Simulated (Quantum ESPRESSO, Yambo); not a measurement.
**CaF2 (Fluorite): changed settings of a GW run in Yambo**

What do changed inputs do to GW on CaF2 (Fluorite)?

Program: Yambo 5.3.0. Level of theory: PBE and many-body steps on it, plane waves. Results are calculated unless marked as measured.

### 1. Starting point

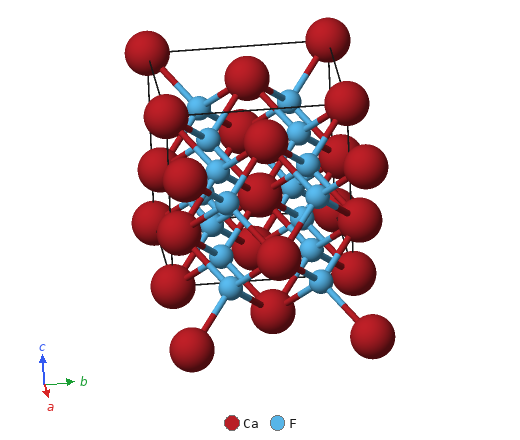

Start, viewed slightly off an axis; calcium red, fluorine blue. 2×1×1 cells are drawn. This picture shows the conventional cell, with its axes. Some periodic images of atoms are drawn too.

Coordinates:

```cif
data_structure
_symmetry_space_group_name_H-M 'Fm-3m'
_symmetry_Int_Tables_number 225
_cell_length_a 5.4620
_cell_length_b 5.4620
_cell_length_c 5.4620
_cell_angle_alpha 90.000
_cell_angle_beta 90.000
_cell_angle_gamma 90.000
_cell_volume 162.95
loop_
_atom_site_label
_atom_site_type_symbol
_atom_site_symmetry_multiplicity
_atom_site_Wyckoff_symbol
_atom_site_fract_x
_atom_site_fract_y
_atom_site_fract_z
_atom_site_occupancy
Ca1 Ca 4 a 0.00000 0.00000 0.00000 1
F1 F 8 c 0.25000 0.75000 0.75000 1
```

The cell and positions come from the Crystallography Open Database and are kept as given unless a step says otherwise.

### 2. Base

This step: Yambo 5.3.0; G0W0 on PBE, plane waves, norm-conserving pseudopotentials.

G0W0 replaces the xc potential by the self-energy, built once from these orbitals. Only a window of levels is corrected, while the sums run over the empty bands that the input names.

Contents of gw2.in:

```
HF_and_locXC
gw0
dyson
ppa
em1d
rim_cut
RandQpts= 1000000
RandGvec= 1 RL
EXXRLvcs= 72 Ry
VXCRLvcs= 288 Ry
Chimod= "HARTREE"
% BndsRnXp
 1 | 208 |
%
NGsBlkXp= 17 Ry
% LongDrXp
 1 | 1 | 1 |
%
% GbndRnge
 1 | 208 |
%
DysSolver= "n"
ExtendOut
PPAPntXp= 27.21138 eV
% QPkrange
 7 | 7 | 11 | 14 |
 1 | 1 | 11 | 14 |
%
```

On the command line:

```sh
$ OMP_NUM_THREADS=1 mpirun -n 4 yambo -F gw2.in -J gw2 -C gw2 > gw2.log
```

What it wrote:

```text
 Yambo, version 5.3.0

 [02] CORE Variables Setup
 =========================

  [... cell, symmetries and grids as in the set-up ...]

  [02.05] Energies & Occupations
  ==============================

  [X] === General ===
  [X] Electronic Temperature                        :  0.000000  0.000000 [eV K]
  [X] Bosonic    Temperature                        :  0.000000  0.000000 [eV K]
  [X] Finite Temperature mode                       : no
  [X] El. density                                   :  0.58914E+24 [cm-3]
  [X] Fermi Level                                   :  3.395697 [eV]

  [X] === Gaps and Widths ===
  [X] Conduction Band Min                           :  7.332238 [eV]
  [X] Valence Band Max                              :  0.000000 [eV]
  [X] Filled Bands                                  :  12
  [X] Empty Bands                                   :    13   492
  [X] Direct Gap                                    :  7.584991 [eV]
  [X] Direct Gap localized at k                     :  1
  [X] Indirect Gap                                  :  7.332238 [eV]
  [X] Indirect Gap between kpts                     :   7   1
  [X] Last valence band width                       :  0.829785 [eV]
  [X] 1st conduction band width                     :  2.070350 [eV]

 [03] Transferred momenta grid and indexing
 ==========================================

 IBZ Q-points                                      :   8
 BZ  Q-points                                      :   64

 K/Q-points units:
 rlu = crystal or reduced units; cc = cartesian coordinates; iku = interal k-units

 Q [1]          [rlu]:  0.000000  0.000000  0.000000
 Q [2]          [rlu]:  0.45732E-17  0.45732E-17  0.25000
 Q [3]          [rlu]: -0.91463E-17 -0.91463E-17 -0.50000
 Q [4]          [rlu]:  0.17148E-17  0.25000      0.25000
 Q [5]          [rlu]:  0.35773E-17  0.25000      0.50000
 Q [6]          [rlu]: -0.91463E-17  0.25000     -0.25000
 Q [7]          [rlu]: -0.34296E-17 -0.50000     -0.50000
 Q [8]          [rlu]:  0.250000 -0.500000 -0.250000

 [04] Coloumb potential Random Integration (RIM)
 ===============================================

  [04.01] RIM initialization
  ==========================

  * Diagonal components only detected *

  8 x (sBL volume)        :  0.112787 [a.u.]
  sBZ random points       :  1000000
  Points outside the sBZ  :   7968281
  RL volume               :  0.902294 [a.u.]
  Integrated volume       :  0.905885 [a.u.]

  [04.02] RIM integrals
  =====================

  Gamma point sphere radius             :  0.087640 [a.u.]
  Points outside the sphere             :   800476
  [Int_sBZ(q=0) 1/q^2]*(Vol_sBZ)^(-1/3) =:  7.776341
                                 should be <:  7.795600

  Summary of Coulomb integrals for non-metallic bands |Q|[au] RIM/Bare

  Q [1] 0.100000E-4 0.997530 * Q [2] 0.263591 1.070250
  Q [4] 0.304368 1.068537 * Q [6] 0.430442 1.029264
  Q [5] 0.504738 1.023645 * Q [3] 0.527181 1.020007
  Q [7] 0.608736 1.016961 * Q [8] 0.680588 1.014075

 [WARNING] [Xp] User bands 1-208 break level degeneracy

 [05] Dipoles
 ============

  [05.01] Setup: observables and procedures
  =========================================

 [06] Dynamic Dielectric Matrix (PPA)
 ====================================

 [WR./gw2//ndb.pp]---------------------------------------------------------------
  Brillouin Zone Q/K grids (IBZ/BZ)                :    8   64    8   64
  RL vectors                                       :   3527 [WF]
  Coulomb cutoff potential                         : none
  Electronic Temperature                           :  0.000000 [K]
  Bosonic    Temperature                           :  0.000000 [K]
  PPA    diel. fun.  energies                      : Perdew, Burke & Ernzerhof(X)+Perdew, Burke & Ernzerhof(C)
  wavefunctions                                    : Perdew, Burke & Ernzerhof(X)+Perdew, Burke & Ernzerhof(C)
  Global Gauge                                     : length
  X matrix size                                    :   339
  X band range                                     :    1  208
  X e/h energy range                               : -1.000000 -1.000000 [eV]
  X Time ordering                                  : R
  X Hxc Kernel                                     : HARTREE
  X Drude frequency                                :  0.000000  0.000000
  X poles                                          :  100.0000 [o/o]
  RL vectors in the sum                            :   3527
  [r,Vnl] included                                 : yes
  Field direction                                  :  0.577350E-5  0.577350E-5  0.577350E-5
  BZ energy Double Grid                            : no
  BZ energy DbGd points                            : 0
  BZ Q point size factor                           : -1.000000
  X Optical Averaged directions                    : none

 [07] Local Exchange-Correlation + Non-Local Fock
 ================================================

 [VXC] Plane waves :  22659
 [EXS] Plane waves :  2837

 QP @ state[ 1 ] K range:  1  1
 QP @ state[ 1 ] b range:  11  14
 QP @ state[ 2 ] K range:   7   7
 QP @ state[ 2 ] b range:  11  14

 [xc] Functional : Perdew, Burke & Ernzerhof(X)+Perdew, Burke & Ernzerhof(C)
 [xc] LIBXC used to calculate xc functional
  PP Number of Atomic Species                      :  2
  NLCC RL compoments                               :  22659
  PP Number of Atomic Species                      :  2
  NLCC RL compoments                               :  22659

 [xc] E_xc :  -14.53482 [Ha]
      E_xc :  -29.06964 [Ry]

  Local XC kind (lXC) : Perdew, Burke & Ernzerhof(X)+Perdew, Burke & Ernzerhof(C)
  Non-Local XC kind (nlXC) : Hartree-Fock

  Corrections @ K [1] :  [eV]
 <11|nlXC|11> = -30.27454 -0.52298E-17 <11|lXC|11> = -22.74376  0.18882E-15
 <12|nlXC|12> = -30.27452  0.44836E-17 <12|lXC|12> = -22.74376  0.37763E-15
 <13|nlXC|13> = -5.124454 -0.13344E-17 <13|lXC|13> = -9.285602 -0.18882E-15
 <14|nlXC|14> = -7.273026  0.10362E-17 <14|lXC|14> = -14.76295 -0.18882E-15

  Corrections @ K [7] :  [eV]
 <11|nlXC|11> = -30.05484  0.84532E-17 <11|lXC|11> = -22.57272  0.47204E-16
 <12|nlXC|12> = -30.68654 -0.10487E-16 <12|lXC|12> = -23.18222  0.18882E-15
 <13|nlXC|13> = -7.394849 -0.82610E-18 <13|lXC|13> = -13.31172 -0.11801E-16
 <14|nlXC|14> = -8.417166  0.10435E-17 <14|lXC|14> = -15.90136 -0.94408E-16

 [08] Dyson equation: Newton solver
 ==================================

  [08.01] G0W0 (W PPA)
  ====================

  [  GW  ] Bands range     :    1  208
  [GW/PPA] G damping       :  0.100000 [eV]

  QP @ state[ 1 ] K range:  1  1
  QP @ state[ 1 ] b range:  11  14
  QP @ state[ 2 ] K range:   7   7
  QP @ state[ 2 ] b range:  11  14

   Sc/G bands                                       :    1  208
   Sc/G damping                                     :  0.100000 ev
   Sc bands terminator                              : no
   Sx RL components                                 :  2837

   QP @ state[ 1 ] K range                          :  1  1
   QP @ state[ 1 ] b range                          :  11  14
   QP @ state[ 2 ] K range                          :   7   7
   QP @ state[ 2 ] b range                          :  11  14
   GF energies kind                                 : Perdew, Burke & Ernzerhof(X)+Perdew, Burke & Ernzerhof(C)
   GF WF`s kind                                     : Perdew, Burke & Ernzerhof(X)+Perdew, Burke & Ernzerhof(C)
   Xs energies kind                                 : Perdew, Burke & Ernzerhof(X)+Perdew, Burke & Ernzerhof(C)
   Xs WF`s kind                                     : Perdew, Burke & Ernzerhof(X)+Perdew, Burke & Ernzerhof(C)

 [11] Game Over & Game summary
```

Run time: 3.5 min. Hardware: 4 MPI ranks of Arm Neoverse V1, shared host; peak memory 1.6 GiB; 14 min of CPU time.

This step gave:

| Quantity | Value |
| --- | --- |
| G0W0 gap on the points computed | 10.36 eV |
| starting gap on the mesh | 7.332 eV |
| k of the valence top | 0, -0.5, -0.5 |
| k of the conduction bottom | 0, 0, 0 |
| least direct G0W0 gap on the computed points | 10.68 eV |
| Z at the valence top | 0.8117 |
| Z at the conduction bottom | 0.8895 |

The gap on the mesh goes from 7.33 eV to 10.36 eV, a correction of +3.03 eV.

### 3. Scissors in G

gw6.in, as its differences from gw2.in of step 2:

```diff
@@ -28 +28,4 @@
 %
+% GfnQP_E
+ 1.0 | 1.0 | 1.0 |
+%
```

On the command line:

```sh
$ OMP_NUM_THREADS=1 mpirun -n 4 yambo -F gw6.in -J gw6,gw2_W -C gw6 > gw6.log
```

What it wrote:

```text
 Yambo, version 5.3.0

 [02] CORE Variables Setup
 =========================

  [... cell, symmetries and grids as in the set-up ...]

  [02.05] Energies & Occupations
  ==============================

  [X] === General ===
  [X] Electronic Temperature                        :  0.000000  0.000000 [eV K]
  [X] Bosonic    Temperature                        :  0.000000  0.000000 [eV K]
  [X] Finite Temperature mode                       : no
  [X] El. density                                   :  0.58914E+24 [cm-3]
  [X] Fermi Level                                   :  3.395697 [eV]

  [X] === Gaps and Widths ===
  [X] Conduction Band Min                           :  7.332238 [eV]
  [X] Valence Band Max                              :  0.000000 [eV]
  [X] Filled Bands                                  :  12
  [X] Empty Bands                                   :    13   492
  [X] Direct Gap                                    :  7.584991 [eV]
  [X] Direct Gap localized at k                     :  1
  [X] Indirect Gap                                  :  7.332238 [eV]
  [X] Indirect Gap between kpts                     :   7   1
  [X] Last valence band width                       :  0.829785 [eV]
  [X] 1st conduction band width                     :  2.070350 [eV]

 [03] Transferred momenta grid and indexing
 ==========================================

 IBZ Q-points                                      :   8
 BZ  Q-points                                      :   64

 K/Q-points units:
 rlu = crystal or reduced units; cc = cartesian coordinates; iku = interal k-units

 Q [1]          [rlu]:  0.000000  0.000000  0.000000
 Q [2]          [rlu]:  0.45732E-17  0.45732E-17  0.25000
 Q [3]          [rlu]: -0.91463E-17 -0.91463E-17 -0.50000
[...]
[G+QP] Indirect Gap between kpts                  :   7   1
  [G+QP] Last valence band width                    :  0.829785 [eV]
  [G+QP] 1st conduction band width                  :  2.070350 [eV]

  [coarse-grid] Minimum Bare Gap        [ev]:  7.332238
  [coarse-grid] Minimum Gap Correction  [ev]:  1.000000

  Eqp @ K [1]
  -36.03117 -19.85520 -19.08481 -16.96212 -16.96212 -16.96212  -2.09024  -2.09024
   -2.09024  -0.25275  -0.25275  -0.25275   8.33224  10.19001  10.19001  12.23158
   12.23158  12.23158  17.98566  17.98566  17.98566  23.89628  24.64378  24.64378
  Eqp @ K [2]
[...]
Eqp @ K [3]
[...]
Eqp @ K [4]
[...]
Eqp @ K [5]
[...]
[... 2 further k-points ...]
  Eqp @ K [8]
[...]
-1.03335  -1.03335  -0.27483  -0.08882   9.46651  10.76418  10.95453  10.95453
   11.89790  15.45449  16.67794  16.67794  16.72865  22.85241  23.15889  23.15889

 [06] Dipoles
 ============

  [06.01] Setup: observables and procedures
  =========================================

 [07] Dynamic Dielectric Matrix (PPA)
 ====================================

   Sc/G bands                                       :    1  208
   Sc/G damping                                     :  0.100000 ev
   Sc bands terminator                              : no
   Sx RL components                                 :  2837

   QP @ state[ 1 ] K range                          :  1  1
   QP @ state[ 1 ] b range                          :  11  14
   QP @ state[ 2 ] K range                          :   7   7
   QP @ state[ 2 ] b range                          :  11  14
   GF energies kind                                 : Perdew, Burke & Ernzerhof(X)+Perdew, Burke & Ernzerhof(C)+ user defined corrections @E
   GF WF`s kind                                     : Perdew, Burke & Ernzerhof(X)+Perdew, Burke & Ernzerhof(C)
   Xs energies kind                                 : Perdew, Burke & Ernzerhof(X)+Perdew, Burke & Ernzerhof(C)
   Xs WF`s kind                                     : Perdew, Burke & Ernzerhof(X)+Perdew, Burke & Ernzerhof(C)

 [12] Game Over & Game summary
```

Wall time 1.8 min (4 MPI ranks); peak memory 1.5 GiB; 7.2 min of CPU time.

Numbers from this step:

```
G0W0 gap on the points computed              : 10.44 eV
starting gap on the mesh                     : 7.332 eV
k of the valence top                         : 0, -0.5, -0.5
k of the conduction bottom                   : 0, 0, 0
least direct G0W0 gap on the computed points : 10.76 eV
Z at the valence top                         : 0.8123
Z at the conduction bottom                   : 0.8946
```

The program's own table gives 10.549 eV, which is too large where the input levels are shifted: this version takes Σc at the unshifted level E₀, yet steps from the shifted one. The value above is the Newton step from E₀, E₀ + Z(Σc + Σx − Vxc), rebuilt from the printed columns.

[end of part 1 of 2]

[Paths, hosts, dates, memory and timing lines, banners, echoed tables and standing remarks are left out of the program output.]

[Logs are printed without paths, hosts, clocks, repeated set-up lines and the standing remarks that a program may print on its own settings, such as how far it seeks lower states.]

[Runs of the session that timed out or met a known fault of the program may be left out.]

[Hosts, paths, dates, database ids (printed as entryN), source tags and the programs' standing remarks are cut or masked in the printed files.]

[This study's Quantum ESPRESSO runs used version 7.5.]
